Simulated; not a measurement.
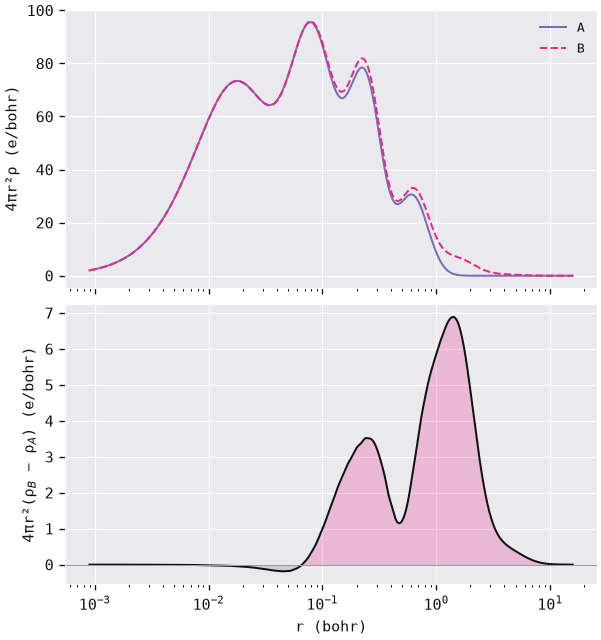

Two charge states of barium were computed: Ba in [Xe] 5d1 6s1 (high spin); Ba¹⁴⁺ in [Ar] 3d9 4s2 4p6 4d7 (high spin). Computed with the in-house radial solver: scalar-relativistic Kohn-Sham, BLYP, spin-polarised, spherical densities, finite nucleus.

The plot shows both radial densities and the radial density of run B less that of run A; on the logarithmic r axis, areas aren't charges.

Which run is A and which is B? Where does the charge move?

Answer. A is Ba¹⁴⁺ in [Ar] 3d9 4s2 4p6 4d7 (high spin); B is Ba in [Xe] 5d1 6s1 (high spin). B holds 14 electrons more than A where the difference is positive (most at r = 1.4 bohr) and hardly less anywhere, a net change of +14. The energy of B less that of A is −2550 eV.

Timing: of two timed runs behind this, the shorter took 0.27 s of wall time and the longer 0.37 s, on one thread (processor not recorded).
